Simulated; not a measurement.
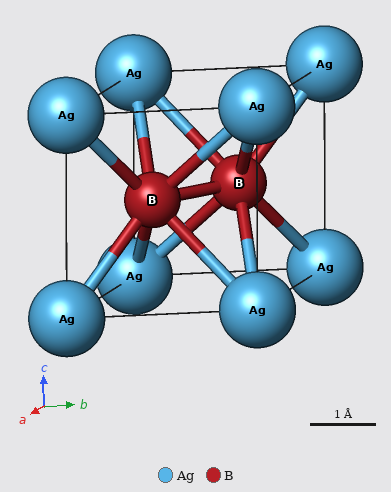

Figure 1. The structure (ball-and-stick view of the cell of the calculation, seen slightly off an axis). An atom can appear more than once, as a periodic image. Near neighbours in the periodic cell (some may lie outside the picture): Ag has 12 B at 2.36 to 2.39 Å; B has 6 Ag at 2.36 to 2.39 Å and 3 B at 1.72 to 1.74 Å.

**AgB2: field-gradient calculation**

The run: field-gradient calculation of AgB2 (P-1, 3 atoms in the cell). Method and program: DFT, PBEsol, PAW with the program's default frozen-core files, scalar-relativistic, no spin polarisation.

The structure derives from an entry of the Crystallography Open Database. It belongs to a series of runs on one base structure; here: equal xy, yz and zx shear strains of +1 %, PAW files. Figures and captions count atoms from 1; the log counts them from 0 in places.

**The input**
```yaml
crystal:
  lattice:
    - [3.0000016405, 0.0150000082, 0.0150000082]
    - [-1.4870104321, 2.590577628, 0.0054903841]
    - [0.0162, 0.0162, 3.24]
  atoms:
    - { symbol: Ag, position: [0.0, 0.0, 0.0] }
    - { symbol: B, position: [0.3333333333, 0.6666666667, 0.5] }
    - { symbol: B, position: [0.6666666667, 0.3333333333, 0.5] }
kpoints:
  mp_grid: { grid: [16, 16, 13] }
scf:
  occupations: { method: fermi_dirac, width: 0.05 }
hamiltonian:
  xc: pbesol
  pseudopotentials: { kind: paw }
output:
  forces: true
  stress: true
  eigenvalues: true
  efg: { contact_densities: true }
  write_density: true
  write_potential: true
  elf: true
  volumetric_format: npy
```

Machine: 1 thread of Intel Xeon (Granite Rapids), 64 GiB of memory available, shared host.

Command:
```bash
dft run input.yaml --threads 1 --pin off --max-ram 4096MiB --backend cpu --events-out ev --progress --plain --runs-dir out
```

**Output**
```
Ag: output.efg is read without spin–orbit coupling, which moves field gradients at and beside such atoms by some per cent and up to a factor of two; PAW files take it under magnetization.noncollinear and magnetization.spin_orbit
Engine: dft, x86_64-unknown-linux-gnu
Pseudopotentials: kind: paw
Pseudopotential: Ag, paw, valence charge 19, recommended cutoff 420 eV (normal), Ag.paw
Pseudopotential: B, paw, valence charge 3, recommended cutoff 420 eV (normal), B.paw
Functional definition: PBEsol
  exchange = pbesol_x
  correlation = pbesol_c
Crystal: 3 atoms, lattice volume = 25.251 Å³
Basis set: ecut = 420 eV, 479 PW (Γ), exchange–correlation on 48×40×48 points (8 copies of the dense FFT grid, shifted against one another)
Bands: 17, of which v1, the nominal top of the filled ones, is band 13 counted from 1 (12 counted from 0)
Symmetry: 2 space group operations
Space group: P-1 (ITA 2), of the structure as read, at distance tolerance 2.9e-5 Å
k-points: 1666 of 3328
Non-local potential: Ag, projectors of the file, l = 0: 3, l = 1: 2, l = 2: 2, l = 3: 1
Non-local potential: B, projectors of the file, l = 0: 2, l = 1: 2, l = 2: 1
PAW form: soft (Blöchl's): semilocal exchange-correlation on the pseudo side does not see the compensation charge
PAW frozen core: Ag, regenerated for the run's functional, and the local potential with it (the file was generated under x = pbe(κ = 0.804, μ = 0.2195149727645171), c = pbe(β = 0.06672455060314922))
PAW frozen core: B, regenerated for the run's functional, and the local potential with it (the file was generated under x = pbe(κ = 0.804, μ = 0.2195149727645171), c = pbe(β = 0.06672455060314922))
PAW one-centre angular grid: Ag, 590 points (default); XC on 64 Gauss nodes
PAW one-centre angular grid: B, 110 points (default); XC on 64 Gauss nodes
Initial density: superposition of atomic densities (neutral atoms: chi_scale 0, normalization atom), corrected by the library's trained network
Initial wavefunctions: pseudopotential atomic-orbital guess
Functional: x = pbesol(κ = 0.804, μ = 0.12345679012345678), c = pbesol(β = 0.046)
SCF iter   1: F=—  HF=-7825.006350 eV  |F-HF|=—  |Δ(HF+E_count)|=         —  Δρ=8.96e-3  dr2=1.57e-2  ethr=1.77e-3  ⟨swp⟩=4.3  Hψ=120133  notcnv=0
preconditioner: auto → none  [metal: Δε(μ)=0.001 eV  Ē_g=12.672 eV  σ=0.050 eV  W_gap=0.01  n_scr=8 (ndim 8)  ℏωp=30.5 eV  f_vac=0.000  D(μ)=1.43/eV (n_scr^D=20)  sad-step TF]
SCF iter   2: F=—  HF=-7825.002460 eV  |F-HF|=—  |Δ(HF+E_count)|=   3.89e-3  Δρ=4.37e-3  dr2=4.36e-3  ethr=6.29e-5  ⟨swp⟩=1.9  Hψ=47662  notcnv=0
SCF iter   3: F=—  HF=-7825.000793 eV  |F-HF|=—  |Δ(HF+E_count)|=   1.67e-3  Δρ=4.87e-4  dr2=4.86e-5  ethr=1.74e-5  ⟨swp⟩=2.0  Hψ=40248  notcnv=0
SCF iter   4: F=—  HF=-7825.000775 eV  |F-HF|=—  |Δ(HF+E_count)|=   1.81e-5  Δρ=9.73e-5  dr2=1.55e-6  ethr=1.94e-7  ⟨swp⟩=2.0  Hψ=42744  notcnv=0
iter 5 did not close the SCF: its close was put off for the readings that it lacked (scf_convergence_deferred on its scf_iter line)
SCF iter   5: F=-7825.000775 eV  HF=-7825.000775 eV  |F-HF|=5.70e-8  |Δ(HF+E_count)|=   2.08e-7  Δρ=2.09e-5  dr2=9.23e-8  ethr=6.21e-9  ⟨swp⟩=2.8  Hψ=47907  notcnv=0
SCF iter   6: F=-7825.000775 eV  HF=-7825.000775 eV  |F-HF|=1.61e-9  |Δ(HF+E_count)|=   2.35e-8  Δρ=3.55e-6  dr2=2.57e-9  ethr=3.69e-10  ⟨swp⟩=5.4  Hψ=151938  notcnv=0
SCF 1 converged in 6 iterations: F = -7825.000775 eV  dr2 = 2.57e-9
  greatest PAW one-centre occupation: 1.001 electrons in one spin orbital (limit 2), on the Ag atom at site 0 (counted from 0), in its partial waves of l = 0
```

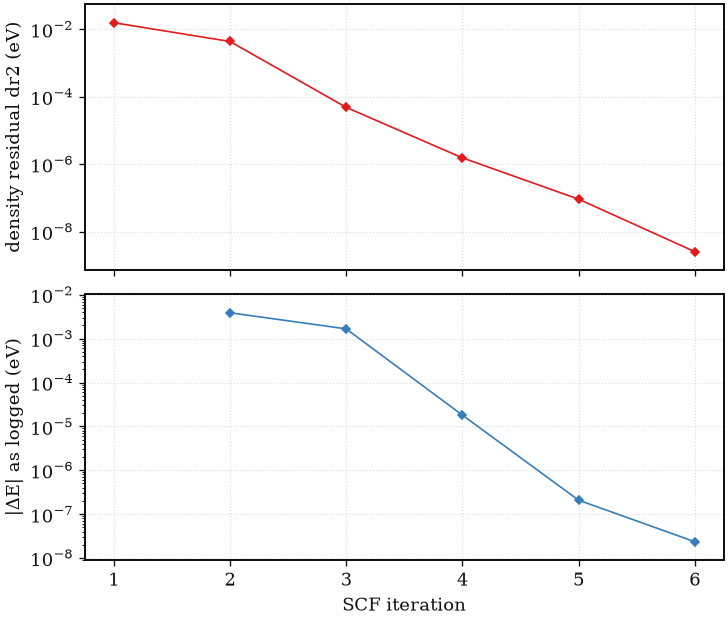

Figure 2. Convergence of the self-consistent field: density residual dr2 and size of the energy change against the SCF iteration. The residual falls at every step.

```
SCF converged after 6 iterations
Free energy (F): -7825.000775 eV
Harris-Foulkes:  -7825.000775 eV  (|F-HF|=1.61e-9)
Internal energy: -7824.989062 eV  (E = F + TS)
E sigma→0 (E₀):  -7824.994919 eV
Entropy (-TS):   -0.011714 eV (-3.905 meV/atom)
Fermi energy:    18.490483 eV
--- Per-component energies (eV) ---
  E_band       = -163.856464
  E_kinetic    = 633.177074
  E_local      = -2345.685992  (includes V_loc(G=0)·N_el)
  E_nonlocal   = 107.302583
  E_hartree    = 1086.204444
  E_xc         = -251.460077
  E_vxc        = -315.626236  (∫ρ·V_xc dr)
  E_paw        = -3985.251839  (= ΣΔE_a)
  E_vpaw       = -415.431808  (= ΣTr[D̂ρ^β])
  E_aug_tail   = 0.000306  (compensation charges beyond the density's cutoff)
  E_ewald      = -3069.627722
  E_core_change = 0.352161  (= ΣΔE_core)
  E_smearing   = -0.011714  (= −TS)
  E_closure    = 0.000000  (closes the sum)
  Σ components = -7825.000775   (vs F -7825.000775, Δ=0.00e0)
--- Forces (eV/Å), atoms counted from 1 ---
  atom   1  Ag     0.00000000     0.00000000     0.00000000
  atom   2  B     -0.08236903    -0.00053302    -0.00205234
  atom   3  B      0.08236903     0.00053302     0.00205234
  max |Σ_I F_I| component: 0.00e0 eV/Å
--- Stress (GPa, compression-positive) ---
       36.468623      -1.364560      -0.079415
       -1.364560      36.454252      -0.059527
       -0.079415      -0.059528      67.818466
  P = ⅓ Tr σ = 46.9138 GPa (469.138 kbar)
--- PAW observables at the nuclei: V_zz in 10²¹ V/m², potentials from the cell's mean, atoms counted from 1 ---
  atom   1  Ag V_zz =    -7.236850   η = 0.0195   by run symmetry: allowed
            electrostatic potential = -7483.150653 V   contact ρ = 946992.162586 e/Å³
  atom   2  B  V_zz =    +2.641061   η = 0.0153   by run symmetry: allowed
            electrostatic potential = -335.964321 V   contact ρ = 482.275616 e/Å³
  atom   3  B  V_zz =    +2.641061   η = 0.0153   by run symmetry: allowed
            electrostatic potential = -335.964321 V   contact ρ = 482.275616 e/Å³
--- Band table (eV; the first three rows and the last of 1666) ---
  k-point 0: bands = ["-74.5248", "-38.0469", "-38.0423", "-37.9992", "4.0478", "11.2835", "11.7947", "11.8769", "13.3954", "13.3993", "15.2001", "19.5558", "19.5853", "23.9499", "24.0962", "24.1385", "25.6528"]
  k-point 1: bands = ["-74.5248", "-38.0468", "-38.0423", "-38.0005", "4.1266", "11.2293", "11.8245", "11.9063", "13.3464", "13.3509", "14.9941", "19.4798", "19.5113", "24.1118", "24.2585", "24.5364", "25.6164"]
  k-point 2: bands = ["-74.5246", "-38.0465", "-38.0423", "-38.0043", "4.3594", "11.0339", "11.9094", "11.9902", "13.2150", "13.2212", "14.5270", "19.2693", "19.3057", "24.5739", "24.7197", "25.5231", "25.6033"]
  k-point 1665: bands = ["-74.5167", "-38.1329", "-38.0628", "-38.0126", "7.5862", "10.2476", "10.7867", "11.1515", "13.8803", "13.9263", "14.0230", "17.2955", "18.8198", "19.4176", "23.6210", "27.8242", "28.7870"]
```

**File rho_z.tsv**
```
# z_ang	rho[e/angstrom^3]
# format = dft-planar-average/11
# lattice	3.000001640	0.015000008	0.015000008
# lattice	-1.487010432	2.590577628	0.005490384
# lattice	0.016200000	0.016200000	3.240000000
# sites	3
# site	47	0.000000000	0.000000000	0.000000000
# site	5	0.016760259	1.740151755	1.628660259
# site	5	1.512430950	0.881625881	1.631830134
0.000000	2.452597e0
0.135003	2.305695e0
0.270007	1.921354e0
0.405010	1.433220e0
0.540013	9.824809e-1
0.675017	6.620402e-1
0.810020	4.957708e-1
0.945024	4.493513e-1
1.080027	4.669002e-1
1.215030	5.089777e-1
1.350034	5.520595e-1
1.485037	5.809713e-1
1.620040	5.907830e-1
1.755044	5.809713e-1
1.890047	5.520595e-1
2.025051	5.089777e-1
2.160054	4.669002e-1
2.295057	4.493513e-1
2.430061	4.957708e-1
2.565064	6.620402e-1
2.700067	9.824809e-1
2.835071	1.433220e0
2.970074	1.921354e0
3.105078	2.305695e0
```

**File v_z.tsv**
```
# z_ang	v_es[eV]	v_tot[eV]
# format = dft-planar-average/11
# xc	pbesol
# density_cutoff_ev	1680
# datasets	Ag=:simpson_from_first_knot:soft:shift=-955930	B=:simpson_from_first_knot:soft:shift=-132863
# lattice	3.000001640	0.015000008	0.015000008
# lattice	-1.487010432	2.590577628	0.005490384
# lattice	0.016200000	0.016200000	3.240000000
# sites	3
# site	47	0.000000000	0.000000000	0.000000000
# site	5	0.016760259	1.740151755	1.628660259
# site	5	1.512430950	0.881625881	1.631830134
0.000000	5.679798e0	-9.038687e0
0.135003	6.010715e0	-8.578839e0
0.270007	6.969763e0	-7.262518e0
0.405010	8.428315e0	-5.302138e0
0.540013	1.016104e1	-3.027461e0
0.675017	1.183041e1	-8.827500e-1
0.810020	1.310786e1	7.083988e-1
0.945024	1.327294e1	9.551107e-1
1.080027	1.147645e1	-9.936762e-1
1.215030	8.159889e0	-4.637351e0
1.350034	4.713783e0	-8.515405e0
1.485037	2.259304e0	-1.133041e1
1.620040	1.387170e0	-1.233115e1
1.755044	2.259304e0	-1.133041e1
1.890047	4.713783e0	-8.515405e0
2.025051	8.159889e0	-4.637351e0
2.160054	1.147645e1	-9.936762e-1
2.295057	1.327294e1	9.551107e-1
2.430061	1.310786e1	7.083988e-1
2.565064	1.183041e1	-8.827500e-1
2.700067	1.016104e1	-3.027461e0
2.835071	8.428315e0	-5.302138e0
2.970074	6.969763e0	-7.262518e0
3.105078	6.010715e0	-8.578839e0
```

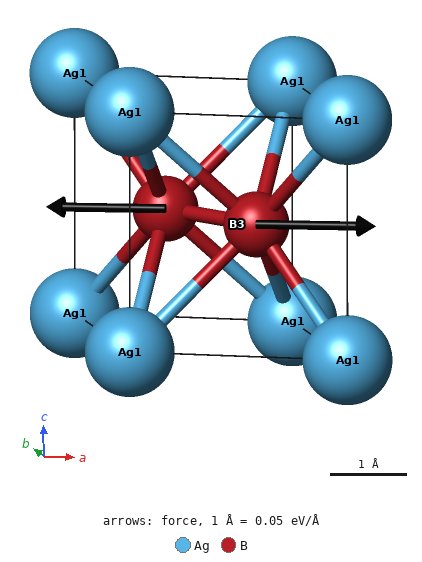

Figure 3. Forces on the atoms as black arrows (ball-and-stick view of the cell of the calculation, seen slightly off an axis; atoms are numbered from 1 in the order of the input). The largest act on B2, B3 (0.08 eV/Å). The geometry is not a stationary point of this energy.

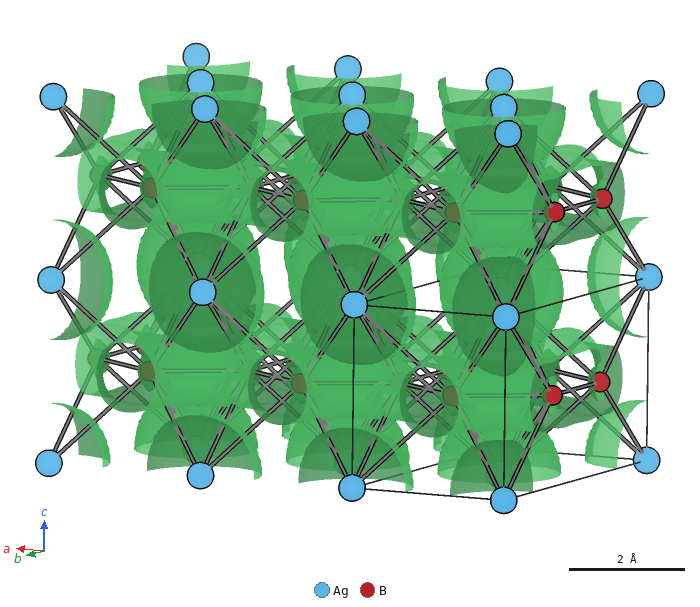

Figure 4. Isosurface of the valence electron density at 0.5 e/Å³ (green), seen at an oblique angle. Sticks mark near contacts. The outline is the cell set on symmetry axes. At this value the density is joined into sheets; it holds about 80 % of the electrons treated as valence (semicore included). It is pinched off along the Ag–B (2.36 Å) contacts. On the grid the lowest density along these lines, outside the cores, is 0.93 e/Å³ (B–B, 1.72 Å) and 0.4 e/Å³ (Ag–B, 2.36 Å). Core electrons are frozen (PAW), so the fields are smoothed inside the atomic spheres.

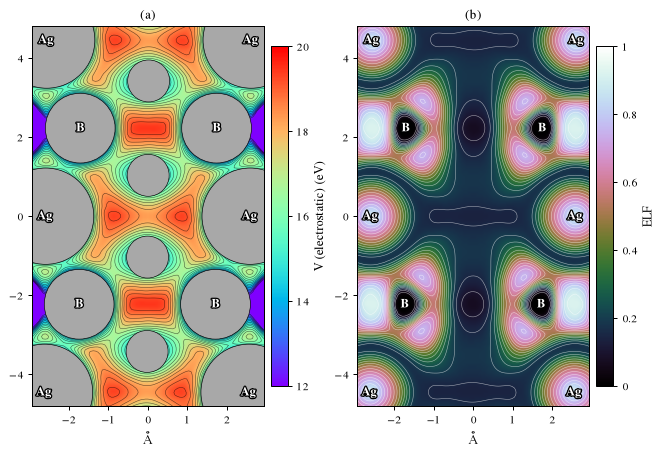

Figure 5. (a) electrostatic potential (local pseudopotential plus Hartree) felt by an electron; (b) ELF on the (101) plane of the conventional cell. Grey discs, where drawn, cover atomic cores. Atoms in the plane: Ag and B. Ag–B (2.38 Å): the ELF peaks at about 0.50 in the valence shell of B, 0.7 Å from its nucleus, and drops to about 0.20 between the two atoms. The strong features right at Ag lie inside the PAW spheres (semicore, d or f shells) and say nothing about bonding. Outside the cores the potential energy rises away from the atoms and is highest about 1.6 Å from the nearest atoms; outside the discs it spans about 7 eV, and its zero is arbitrary.

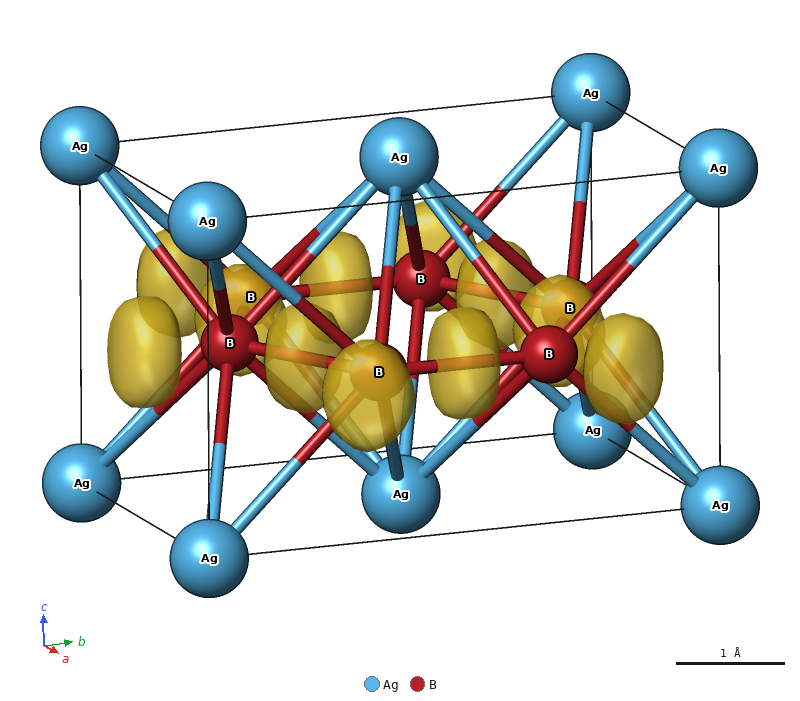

Figure 6. Isosurface of the electron localisation function at 0.8 (yellow), seen slightly off an axis. Core shells and regions of very low density are left out. Sticks mark near contacts. The outline is the cell set on symmetry axes. Values along the shortest contacts: B–B (1.72 Å): the ELF peaks at about 0.90 between the atoms (localised, shared-pair bonding). Ag–B (2.36 Å): the ELF peaks at about 0.55 in the valence shell of B, 0.7 Å from its nucleus, and drops to about 0.20 between the two atoms.

**Summary**

```tsv
quantity	value
outcome	converged
space group (tolerance 0.01 Å)	P-1 (2)
electrons treated	25
free energy	−7825.0008 eV
Fermi energy	18.490 eV
pressure	46.91 GPa
field gradient V_zz (10²¹ V/m²)	Ag −7.24, B 2.64, B 2.64
largest force (length of the vector)	0.082 eV/Å
wall time	22 s
peak memory	0.85 GiB
```

**Remarks**

The program warns: the field gradients leave out spin–orbit coupling.
